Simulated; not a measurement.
# AlAsH (quartet): correlated methods under varied settings at a displaced geometry (v1)

Aim: run AlAsH (quartet) at one geometry under a spread of methods and options, and see what each costs and gives.

The runs use an electronic-structure code, Gaussian basis; the settings change from run to run.

32 further runs of the same task are left out: 15 for a known fault of the program, 6 that didn't finish, 11 set aside as unsound or not needed.

**1. What is computed**

The geometry is a PBE0/def2-TZVP stationary point (not a proven minimum) with its atoms shifted at random (size 0.040 Å). No spin-orbit coupling is included. The filled d shell of As may be among the frozen orbitals whatever the setting's name suggests; the logs give the count.

3 atoms, charge 0, spin multiplicity 4.

Atoms are counted from 1 here; the program's logs count them from 0.

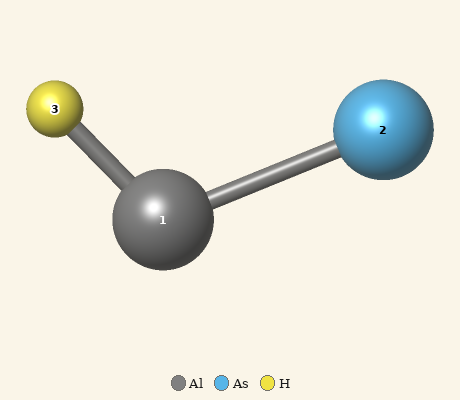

The structure; aluminium grey, arsenic blue, hydrogen yellow; atoms are numbered from 1 in the order of the file.

**2. MP2 on UHF/cc-pVDZ**

in.yaml reads:

```yaml
crystal:
  periodic: [false, false, false]
  atoms:
    - {symbol: Al, position_ang: [0.000145, -0.106152, 1.814374]}
    - {symbol: As, position_ang: [-0.000688, 0.019798, -0.687143]}
    - {symbol: H, position_ang: [0.047276, 1.369992, 2.507311]}
basis:
  gaussian: {orbitals: cc-pVDZ}
magnetization: {spin_polarized: true, initial_magnetization: 3}
correlation: {method: mp2, electrons: all}
output: {forces: true}
```

The run is started by

```console
$ dft run in.yaml --threads 1 --pin off --events-out ev --progress --plain --max-ram 2393MiB
```

Log:

```text
Functional definition: HF
  name "HF"
  cite "Fock, Z. Phys. 61, 126 (1930) doi:10.1007/BF01340294"
  parent pbe
  exchange = exact_x
  correlation = 0
553 factors; integrals over basis functions are off by at most 1.0e-3 eV
mean field evaluation 1: about -67391.9586 eV, gradient 6.2e0 eV
mean field evaluation 2: about -67391.9602 eV, gradient 6.2e0 eV
mean field evaluation 4: about -67392.7753 eV, gradient 1.0e0 eV
mean field evaluation 8: about -67392.8328 eV, gradient 6.3e-2 eV
mean field evaluation 16: about -67392.7008 eV, gradient 1.4e0 eV
mean field -67392.83298703 eV, -2476.6409317705 hartree, gradient 1.6e-6 eV, S^2 3.771728; 2 other end points of the search recorded, 0 dependent functions left out
reference -67392.83298703 eV, -2476.6409317705 hartree; 25, 22 occupied and 25, 28 virtual orbitals, 553 factors
second order -3.83316979 eV of doubles, -0.00000000 eV of singles
the calculation of the forces begins
Total energy: -67396.66615682 eV, -2476.7817981620 hartree
Atom 0 at     0.000145    -0.106152     1.814374 Å, force     0.008620     0.270216     0.123052 eV/Å
Atom 1 at    -0.000688     0.019798    -0.687143 Å, force    -0.001283    -0.036351    -0.081857 eV/Å
Atom 2 at     0.047276     1.369992     2.507311 Å, force    -0.007337    -0.233865    -0.041195 eV/Å
Dipole moment:    -0.003984    -0.135227     0.112591 e Å
```

It took 1.3 s on 1 thread of Intel Xeon 6975P-C, shared host.

From the report: ⟨S²⟩ of the determinant 3.772 (pure quartet: 3.75).

**3. HF/STO-3G**

Changes to in.yaml since step 2:

```diff
@@ -7,5 +7,5 @@
 basis:
-  gaussian: {orbitals: cc-pVDZ}
+  gaussian: {orbitals: STO-3G}
 magnetization: {spin_polarized: true, initial_magnetization: 3}
-correlation: {method: mp2, electrons: all}
-output: {forces: true}
+hamiltonian: {xc: hf, pseudopotentials: {relativity: none}}
+output: {orbitals: {seedname: orbitals}}
```

The command is unchanged.

Log:

```text
Functional definition: HF
  name "HF"
  cite "Fock, Z. Phys. 61, 126 (1930) doi:10.1007/BF01340294"
  parent pbe
  exchange = exact_x
  correlation = 0
277 factors; integrals over basis functions are off by at most 2.4e-5 eV
mean field evaluation 1: about -66634.1064 eV, gradient 8.8e0 eV
mean field evaluation 2: about -66634.1141 eV, gradient 8.8e0 eV
mean field evaluation 4: about -66635.2848 eV, gradient 1.3e0 eV
mean field evaluation 8: about -66635.3402 eV, gradient 8.5e-3 eV
mean field -66635.34020371 eV, -2448.8035854304 hartree, gradient 1.6e-5 eV, S^2 3.781117; 0 other end points of the search recorded, 0 dependent functions left out
reference -66635.34020371 eV, -2448.8035854304 hartree; 25, 22 occupied and 3, 6 virtual orbitals, 277 factors
Total energy: -66635.34020371 eV, -2448.8035854304 hartree
```

It took 0.12 s on 1 thread of Intel Xeon 6975P-C, shared host.

From the report: ⟨S²⟩ of the determinant 3.781 (pure quartet: 3.75).

**4. MRCISD+Q(relaxed)(3,5)/cc-pVDZ**

in.yaml reads:

```yaml
crystal:
  periodic: [false, false, false]
  atoms:
    - {symbol: Al, position_ang: [0.000145, -0.106152, 1.814374]}
    - {symbol: As, position_ang: [-0.000688, 0.019798, -0.687143]}
    - {symbol: H, position_ang: [0.047276, 1.369992, 2.507311]}
basis:
  gaussian: {orbitals: cc-pVDZ}
magnetization: {spin_polarized: false, initial_magnetization: 3}
correlation: {method: fic_mrcisd_q_relaxed, electrons: outside_noble_gas, active_space: {window: {electrons: 3, orbitals: 5}}}
scf: {lower_state_search: off}
```

Launched as before.

Log:

```text
Functional definition: HF
  name "HF"
  cite "Fock, Z. Phys. 61, 126 (1930) doi:10.1007/BF01340294"
  parent pbe
  exchange = exact_x
  correlation = 0
these checks for a lower state are left out or cut short: stability, starts, cluster_reference, orbital_swaps, neighbouring_geometries, increment
553 factors; integrals over basis functions are off by at most 1.0e-3 eV
mean field evaluation 1: about -67391.9203 eV, gradient 6.9e0 eV
mean field evaluation 2: about -67391.9212 eV, gradient 6.9e0 eV
mean field evaluation 4: about -67392.6464 eV, gradient 1.1e0 eV
mean field evaluation 8: about -67392.6796 eV, gradient 3.3e-3 eV
mean field -67392.67962241 eV, -2476.6352957246 hartree, gradient 4.7e-6 eV, S^2 3.750000; 0 other end points of the search recorded, 0 dependent functions left out
reference -67392.67962241 eV, -2476.6352957246 hartree; 25, 22 occupied and 25, 28 virtual orbitals, 553 factors
state -67392.77802601 eV, -2476.6389119901 hartree
contracted CI cycle   1: correlation 0.00000000 eV, 0.0000000000 hartree, residual 1.26e1 eV
contracted CI cycle   2: correlation -3.49352425 eV, -0.1283846481 hartree, residual 2.00e0 eV
contracted CI cycle   3: correlation -3.60631554 eV, -0.1325296517 hartree, residual 5.77e-1 eV
contracted CI cycle   4: correlation -3.61780871 eV, -0.1329520177 hartree, residual 2.08e-1 eV
contracted CI cycle   5: correlation -3.61946319 eV, -0.1330128189 hartree, residual 7.83e-2 eV
contracted CI cycle   6: correlation -3.61966724 eV, -0.1330203175 hartree, residual 2.97e-2 eV
contracted CI cycle   7: correlation -3.61970391 eV, -0.1330216650 hartree, residual 1.29e-2 eV
contracted CI cycle   8: correlation -3.61971050 eV, -0.1330219074 hartree, residual 5.28e-3 eV
contracted CI cycle   9: correlation -3.61971152 eV, -0.1330219447 hartree, residual 1.95e-3 eV
contracted CI cycle  10: correlation -3.61971166 eV, -0.1330219498 hartree, residual 6.99e-4 eV
state -67392.77802601 eV, -2476.6389119901 hartree; corrected -67396.76991728 eV, -2476.7856112888 hartree
Total energy: -67396.76991728 eV, -2476.7856112888 hartree
Checks for a lower state left out: stability, starts, cluster_reference, orbital_swaps, neighbouring_geometries, increment
```

Wall time 1.4 s (1 thread of Intel Xeon 6975P-C, shared host).

From the report: 6 determinants; active occupations 1.00, 1.00, 1.00, 0.00, 0.00.

**5. CASCI(3,7)/cc-pVDZ**

Changes to in.yaml since step 4:

```diff
@@ -9,3 +9,2 @@
 magnetization: {spin_polarized: false, initial_magnetization: 3}
-correlation: {method: fic_mrcisd_q_relaxed, electrons: outside_noble_gas, active_space: {window: {electrons: 3, orbitals: 5}}}
-scf: {lower_state_search: off}
+correlation: {active_space: {window: {electrons: 3, orbitals: 7}, fixed_orbitals: true}}
```

The command is unchanged.

Log:

```text
Functional definition: HF
  name "HF"
  cite "Fock, Z. Phys. 61, 126 (1930) doi:10.1007/BF01340294"
  parent pbe
  exchange = exact_x
  correlation = 0
553 factors; integrals over basis functions are off by at most 1.0e-3 eV
mean field evaluation 1: about -67391.9203 eV, gradient 6.9e0 eV
mean field evaluation 2: about -67391.9212 eV, gradient 6.9e0 eV
mean field evaluation 4: about -67392.6464 eV, gradient 1.1e0 eV
mean field evaluation 8: about -67392.6796 eV, gradient 3.3e-3 eV
mean field evaluation 16: about -67392.5389 eV, gradient 1.6e0 eV
mean field -67392.67962241 eV, -2476.6352957246 hartree, gradient 4.7e-6 eV, S^2 3.750000; 2 other end points of the search recorded, 0 dependent functions left out
reference -67392.67962241 eV, -2476.6352957246 hartree; 25, 22 occupied and 25, 28 virtual orbitals, 553 factors
state -67392.68887621 eV, -2476.6356357954 hartree
Total energy: -67392.68887621 eV, -2476.6356357954 hartree
```

It took 0.6 s on 1 thread of Intel Xeon 6975P-C, shared host.

From the report: 20 determinants; active occupations 1.00, 1.00, 1.00, 0.00, 0.00, 0.00, 0.00.

**6. BCCD on ROHF/def2-SVP**

Changes to in.yaml since step 5:

```diff
@@ -7,4 +7,5 @@
 basis:
-  gaussian: {orbitals: cc-pVDZ}
+  gaussian: {orbitals: def2-SVP}
 magnetization: {spin_polarized: false, initial_magnetization: 3}
-correlation: {active_space: {window: {electrons: 3, orbitals: 7}, fixed_orbitals: true}}
+correlation: {method: bccd, electrons: outside_noble_gas}
+scf: {lower_state_search: off}
```

Launched as before.

Log:

```text
Functional definition: HF
  name "HF"
  cite "Fock, Z. Phys. 61, 126 (1930) doi:10.1007/BF01340294"
  parent pbe
  exchange = exact_x
  correlation = 0
these checks for a lower state are left out or cut short: stability, starts, cluster_reference, orbital_swaps, neighbouring_geometries, increment
527 factors; integrals over basis functions are off by at most 1.0e-3 eV
mean field evaluation 1: about -67383.0034 eV, gradient 7.0e0 eV
mean field evaluation 2: about -67383.0079 eV, gradient 7.1e0 eV
mean field evaluation 4: about -67383.7069 eV, gradient 1.5e0 eV
mean field evaluation 8: about -67383.7333 eV, gradient 1.8e-1 eV
mean field -67383.73478079 eV, -2476.3065788581 hartree, gradient 8.2e-6 eV, S^2 3.750000; 0 other end points of the search recorded, 0 dependent functions left out
19 core orbitals not correlated: weight in the atoms' cores, before any rotation towards them, 1.000 or more for the frozen orbitals, at most 0.000 for the correlated occupied ones
reference -67383.73478079 eV, -2476.3065788581 hartree; 6, 3 occupied and 30, 33 virtual orbitals, 527 factors
second order -3.09102635 eV of doubles, -0.08283991 eV of singles
cycle   1  -3.73465844 eV  change   -5.6e-1 eV  update   6.5e-2
cycle   2  -3.93083143 eV  change   -2.0e-1 eV  update   2.8e-2
cycle   3  -3.95116371 eV  change   -2.0e-2 eV  update   1.4e-2
cycle   4  -3.94810520 eV  change    3.1e-3 eV  update   7.2e-3
cycle   5  -3.94787504 eV  change    2.3e-4 eV  update   3.8e-3
cycle   6  -3.94790437 eV  change   -2.9e-5 eV  update   1.9e-3
cycle   7  -3.94858347 eV  change   -6.8e-4 eV  update   1.0e-3
cycle   8  -3.94869665 eV  change   -1.1e-4 eV  update   5.1e-4
cycle   9  -3.94849576 eV  change    2.0e-4 eV  update   2.3e-4
cycle  10  -3.94858075 eV  change   -8.5e-5 eV  update   1.1e-4
cycle  11  -3.94857423 eV  change    6.5e-6 eV  update   5.6e-5
cycle  12  -3.94857197 eV  change    2.3e-6 eV  update   2.6e-5
cycle  13  -3.94855402 eV  change    1.8e-5 eV  update   1.1e-5
cycle  14  -3.94855228 eV  change    1.7e-6 eV  update   4.3e-6
Total energy: -67387.68333307 eV, -2476.4516854779 hartree
Checks for a lower state left out: stability, starts, cluster_reference, orbital_swaps, neighbouring_geometries, increment
```

Run time: 0.81 s. Hardware: 1 thread of Intel Xeon 6975P-C, shared host.

From the report: correlation -3.9486 eV; largest double amplitude 0.04.

[end of part 1 of 2]
